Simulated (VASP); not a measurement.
**Geometry relaxation of Rh (part 1 of 2)**

System: Rh (Fm-3m, 1 atom in the cell).
Method: Kohn-Sham DFT of a periodic cell, r2SCAN with rVV10, VASP PAW PBE potentials, recommended, no spin polarisation (VASP 6.6.1).

The structure derives from a Materials Project entry.

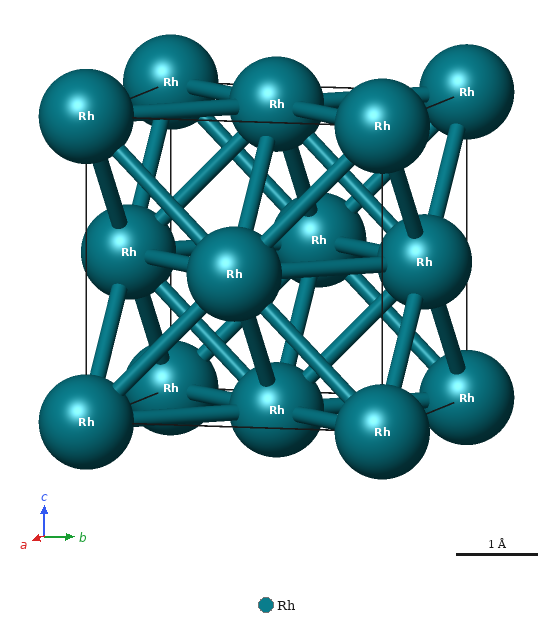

The structure as given in the input (ball-and-stick view of the cell 4 times as large as that of the calculation, set on its symmetry axes, seen slightly off an axis).

INCAR
```
SYSTEM = Rh
ALGO = Normal
BPARAM = 11.95
CPARAM = 0.0093
EDIFF = 1E-7
EDIFFG = -0.005
ENCUT = 600
IBRION = 2
ISIF = 3
ISMEAR = 0
IVDW_NL = 2
LASPH = .TRUE.
LCHARG = .FALSE.
LMIXTAU = .TRUE.
LREAL = .FALSE.
LUSE_VDW = .TRUE.
LWAVE = .FALSE.
METAGGA = R2SCAN
NELM = 100
NSW = 90
PREC = Accurate
SIGMA = 0.1
```

KPOINTS
```
k-points
0
G
  18 18 18
  0 0 0
```

POSCAR
```
Rh
1.0
    0.0000000000      1.9029860900      1.9029860900
    1.9029860900      0.0000000000      1.9029860900
    1.9029860900      1.9029860900      0.0000000000
Rh
1
Direct
    0.0000000000      0.0000000000      0.0000000000
```

Command:
```bash
cat potpaw_PBE.64/Rh_pv/POTCAR > POTCAR
mpirun -np 1 vasp_std > vasp.out
```

OSZICAR
```
N       E                     dE             d eps       ncg     rms          rms(c)
DAV:   1     0.108954979660E+03    0.10895E+03   -0.10367E+04  4290   0.166E+03
DAV:   2    -0.270638560864E+02   -0.13602E+03   -0.13018E+03  4395   0.422E+02
DAV:   3    -0.288512620092E+02   -0.17874E+01   -0.17767E+01  5115   0.543E+01
DAV:   4    -0.288629700927E+02   -0.11708E-01   -0.11706E-01  4802   0.448E+00
DAV:   5    -0.288632024484E+02   -0.23236E-03   -0.23234E-03  5344   0.526E-01    0.130E+01
DAV:   6    -0.235733888520E+02    0.52898E+01   -0.66058E+00  4512   0.395E+01    0.288E+00
DAV:   7    -0.238316298222E+02   -0.25824E+00   -0.52341E-01  4425   0.113E+01    0.221E+00
DAV:   8    -0.238377721053E+02   -0.61423E-02   -0.40987E-02  4662   0.282E+00    0.576E-01
DAV:   9    -0.238416746035E+02   -0.39025E-02   -0.20593E-02  4731   0.174E+00    0.170E-01
DAV:  10    -0.238415321449E+02    0.14246E-03   -0.33323E-03  4803   0.653E-01    0.126E-01
DAV:  11    -0.238416966428E+02   -0.16450E-03   -0.55124E-04  4926   0.350E-01    0.280E-02
DAV:  12    -0.238416929289E+02    0.37139E-05   -0.71362E-05  4800   0.907E-02    0.264E-02
DAV:  13    -0.238416888160E+02    0.41129E-05   -0.45773E-05  4926   0.104E-01    0.566E-03
DAV:  14    -0.238416986876E+02   -0.98716E-05   -0.79414E-06  4869   0.251E-02    0.150E-03
DAV:  15    -0.238416983197E+02    0.36794E-06   -0.17135E-07  4647   0.453E-03    0.886E-04
DAV:  16    -0.238416986093E+02   -0.28969E-06   -0.23192E-08  2997   0.176E-03    0.714E-04
DAV:  17    -0.238416986547E+02   -0.45381E-07   -0.56008E-08  3319   0.258E-03
   1 F= -.23841699E+02 E0= -.23838301E+02  d E =-.238417E+02
       N       E                     dE             d eps       ncg     rms          rms(c)
DAV:   1    -0.241715977424E+02   -0.32990E+00   -0.51087E+00  4617   0.377E+01    0.446E+00
DAV:   2    -0.238211283371E+02    0.35047E+00   -0.79362E-01  4506   0.138E+01    0.672E-01
DAV:   3    -0.238305030313E+02   -0.93747E-02   -0.14936E-02  4629   0.162E+00    0.382E-01
DAV:   4    -0.238320233921E+02   -0.15204E-02   -0.92499E-03  4503   0.143E+00    0.343E-01
DAV:   5    -0.238352784174E+02   -0.32550E-02   -0.48308E-03  4752   0.107E+00    0.441E-02
DAV:   6    -0.238352613286E+02    0.17089E-04   -0.45051E-04  4806   0.306E-01    0.422E-02
DAV:   7    -0.238353895595E+02   -0.12823E-03   -0.76679E-05  4788   0.124E-01    0.265E-02
DAV:   8    -0.238354002282E+02   -0.10669E-04   -0.12857E-05  4953   0.467E-02    0.309E-03
DAV:   9    -0.238354005537E+02   -0.32543E-06   -0.16332E-06  4659   0.189E-02    0.862E-04
DAV:  10    -0.238354007089E+02   -0.15524E-06   -0.56890E-08  3046   0.348E-03    0.504E-04
DAV:  11    -0.238354007890E+02   -0.80105E-07   -0.14257E-08  2547   0.178E-03
   2 F= -.23835401E+02 E0= -.23832203E+02  d E =0.629787E-02
       N       E                     dE             d eps       ncg     rms          rms(c)
DAV:   1    -0.240216872615E+02   -0.18629E+00   -0.27318E+00  4560   0.280E+01    0.289E+00
DAV:   2    -0.238339331795E+02    0.18775E+00   -0.44227E-01  4557   0.101E+01    0.576E-01
DAV:   3    -0.238401284689E+02   -0.61953E-02   -0.69589E-03  4638   0.108E+00    0.411E-01
DAV:   4    -0.238403836821E+02   -0.25521E-03   -0.51750E-03  4536   0.104E+00    0.233E-01
DAV:   5    -0.238426451554E+02   -0.22615E-02   -0.13050E-03  4647   0.556E-01    0.695E-02
DAV:   6    -0.238427133900E+02   -0.68235E-04   -0.17000E-04  4929   0.164E-01    0.285E-02
DAV:   7    -0.238427691142E+02   -0.55724E-04   -0.10958E-04  4590   0.152E-01    0.110E-02
DAV:   8    -0.238427843536E+02   -0.15239E-04   -0.15642E-05  4608   0.548E-02    0.162E-03
DAV:   9    -0.238427846657E+02   -0.31212E-06   -0.50260E-07  4964   0.101E-02    0.958E-04
DAV:  10    -0.238427845151E+02    0.15062E-06   -0.30636E-08  2654   0.244E-03    0.470E-04
DAV:  11    -0.238427844314E+02    0.83713E-07   -0.15098E-08  2370   0.187E-03
   3 F= -.23842784E+02 E0= -.23839443E+02  d E =-.108578E-02
```

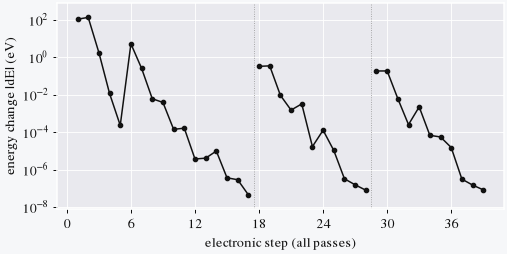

Convergence of the self-consistent field: energy change |dE| against the electronic step. Each stretch between dotted lines is the SCF of one geometry step of a relaxation. The 3 ionic steps take 11 to 17 electronic steps each. The density is held fixed in the first few steps, and dE rises again when its update begins.

Parts of OUTCAR
```
SYSTEM = Rh
   BPARAM = 11.95
   EDIFF = 1E-7
   EDIFFG = -0.005
   ENCUT = 600
   IBRION = 2
   ISIF = 3
   ISMEAR = 0
   IVDW_NL = 2
   LASPH = .TRUE.
   LREAL = .FALSE.
   METAGGA = R2SCAN
   NELM = 100
   NSW = 90
   PREC = Accurate

 ion  position               nearest neighbor table
   1  0.000  0.000  0.000-

  LATTYP: Found a face centered cubic cell.
 ALAT       =     3.8059721800

  Lattice vectors:

 A1 = (   0.0000000000,   1.9029860900,   1.9029860900)
 A2 = (   1.9029860900,   0.0000000000,   1.9029860900)
 A3 = (   1.9029860900,   1.9029860900,   0.0000000000)

Analysis of symmetry for initial positions (statically):
=====================================================================
 Subroutine PRICEL returns:
 Original cell was already a primitive cell.

 Routine SETGRP: Setting up the symmetry group for a
 face centered cubic supercell.

 Subroutine GETGRP returns: Found 48 space group operations
 (whereof 48 operations were pure point group operations)
 out of a pool of 48 trial point group operations.

The static configuration has the point symmetry O_h .

Analysis of symmetry for dynamics (positions and initial velocities):
=====================================================================
 Subroutine PRICEL returns:
 Original cell was already a primitive cell.

 Routine SETGRP: Setting up the symmetry group for a
 face centered cubic supercell.

 Subroutine GETGRP returns: Found 48 space group operations
 (whereof 48 operations were pure point group operations)
 out of a pool of 48 trial point group operations.

The dynamic configuration has the point symmetry O_h .

 Subroutine INISYM returns: Found 48 space group operations
 (whereof 48 operations are pure point group operations),
 and found     1 'primitive' translations

----------------------------------------------------------------------------------------

                                     Primitive cell

  volume of cell :      13.7828

  direct lattice vectors                    reciprocal lattice vectors
     0.000000000  1.902986090  1.902986090    -0.262744958  0.262744958  0.262744958
     1.902986090  0.000000000  1.902986090     0.262744958 -0.262744958  0.262744958
     1.902986090  1.902986090  0.000000000     0.262744958  0.262744958 -0.262744958

  length of vectors
     2.691228737  2.691228737  2.691228737     0.455087616  0.455087616  0.455087616

  position of ions in fractional coordinates (direct lattice)
     0.000000000  0.000000000  0.000000000

  ion indices of the primitive-cell ions
   primitive index   ion index
                 1           1

----------------------------------------------------------------------------------------

 KPOINTS: k-points

Automatic generation of k-mesh.
 Grid dimensions read from file:
 generate k-points for:   18   18   18

 Generating k-lattice:

  Cartesian coordinates                     Fractional coordinates (reciprocal lattice)
    -0.014596942  0.014596942  0.014596942     0.055555556  0.000000000  0.000000000
     0.014596942 -0.014596942  0.014596942     0.000000000  0.055555556  0.000000000
     0.014596942  0.014596942 -0.014596942     0.000000000  0.000000000  0.055555556

  Length of vectors
     0.025282645  0.025282645  0.025282645

  Shift w.r.t. Gamma in fractional coordinates (k-lattice)
     0.000000000  0.000000000  0.000000000

 Subroutine IBZKPT returns following result:
 ===========================================

 Found    195 irreducible k-points:

 Following reciprocal coordinates:
            Coordinates               Weight
  0.000000  0.000000  0.000000      1.000000
  0.055556  0.000000  0.000000      8.000000
  0.111111  0.000000  0.000000      8.000000
  0.166667  0.000000  0.000000      8.000000
  0.222222  0.000000  0.000000      8.000000
  0.277778  0.000000  0.000000      8.000000
  0.333333  0.000000  0.000000      8.000000
  0.388889  0.000000  0.000000      8.000000
  0.444444  0.000000  0.000000      8.000000
  0.500000  0.000000  0.000000      4.000000
  0.055556  0.055556  0.000000      6.000000
  0.111111  0.055556  0.000000     24.000000
  0.166667  0.055556  0.000000     24.000000
  0.222222  0.055556  0.000000     24.000000
  0.277778  0.055556  0.000000     24.000000
  0.333333  0.055556  0.000000     24.000000
  0.388889  0.055556  0.000000     24.000000
  0.444444  0.055556  0.000000     24.000000
  0.500000  0.055556  0.000000     24.000000
 -0.444444  0.055556  0.000000     24.000000
 -0.388889  0.055556  0.000000     24.000000
 -0.333333  0.055556  0.000000     24.000000
 -0.277778  0.055556  0.000000     24.000000
 -0.222222  0.055556  0.000000     24.000000
 [... further k-points ...]
   k-points           NKPTS =    195   k-points in BZ     NKDIM =    195   number of bands    NBANDS=     11
   number of dos      NEDOS =    301   number of ions     NIONS =      1
   total plane-waves  NPLWV =  13824
   dimension x,y,z NGX =    24 NGY =   24 NGZ =   24
   dimension x,y,z NGXF=    48 NGYF=   48 NGZF=   48
   ions per type =               1
   NGX,Y,Z   is equivalent  to a cutoff of  14.83, 14.83, 14.83 a.u.
   NGXF,Y,Z  is equivalent  to a cutoff of  29.65, 29.65, 29.65 a.u.
 SYSTEM =  Rh
   PREC   = accura    normal or accurate (medium, high low for compatibility)
   ISTART =      0    job   : 0-new  1-cont  2-samecut
   ICHARG =      2    charge: 1-file 2-atom 10-const
   ISPIN  =      1    spin polarized calculation?
   LNONCOLLINEAR =      F non collinear calculations
   LSORBIT =      F    spin-orbit coupling
   LASPH  =      T    aspherical Exc in radial PAW
   ENCUT  =  600.0 eV  44.10 Ry    6.64 a.u.   5.38  5.38  5.38*2*pi/ulx,y,z
   NELM   =    100;   NELMIN=  2; NELMDL= -5     # of ELM steps
   EDIFF  = 0.1E-06   stopping-criterion for ELM
   LREAL  =      F    real-space projection
   EDIFFG = -.5E-02   stopping-criterion for IOM
   NSW    =     90    number of steps for IOM
   IBRION =      2    ionic relax: 0-MD 1-quasi-New 2-CG
   NFREE  =      1    steps in history (QN), initial steepest desc. (CG)
   ISIF   =      3    stress and relaxation
   ISYM   =      2    0-nonsym 1-usesym 2-fastsym
   POTIM  = 0.5000    time-step for ionic-motion
   TEBEG  =    0.0;   TEEND  =   0.0 temperature during run
   PSTRESS=    0.0 pullay stress
   NELECT =      15.0000    total number of electrons
   NUPDOWN=      -1.0000    fix difference up-down
   EMIN   =  10.00;   EMAX   =-10.00  energy-range for DOS
   EFERMI =   0.00;   METHOD = LEGACY
   ISMEAR =     0;   SIGMA  =   0.10  broadening in eV -4-tet -1-fermi 0-gaus
   EFERMI_NEDOS =   21; number of points for ismear=-14 and -15
   IALGO  =     38    algorithm
   IMIX   =      4    mixing-type and parameters
     AMIX     =   0.40;   BMIX     =  1.00
     AMIX_MAG =   1.60;   BMIX_MAG =  1.00
  volume/ion in A,a.u.               =      13.78        93.01
  Fermi-wavevector in a.u.,A,eV,Ry     =   1.683939  3.182183 38.581359  2.835650
  Thomas-Fermi vector in A             =   2.767050
   LORBIT       =      0    0 simple, 1 ext, 2 COOP (PROOUT), +10 PAW based schemes
   METAGGA = R2SCAN    functional components
   LHFCALC =     F    Hartree Fock is set to
   AEXX    =    0.0000 exact exchange contribution
   IVDW_NL    =     2    kernel type
   BPARAM     =11.9500
   IVDW    =     0    specifies the selected vdW correction
   LEPSILON=     F    determine dielectric tensor
   LRPA    =     F    only Hartree local field effects (RPA)
 conjugate gradient relaxation of ions
 non-spin polarized calculation
```

Timing: the VASP run behind this took 3.9 min (wall time) on one MPI rank of Intel Xeon Platinum 8559C (Emerald Rapids). The host was shared with other jobs.
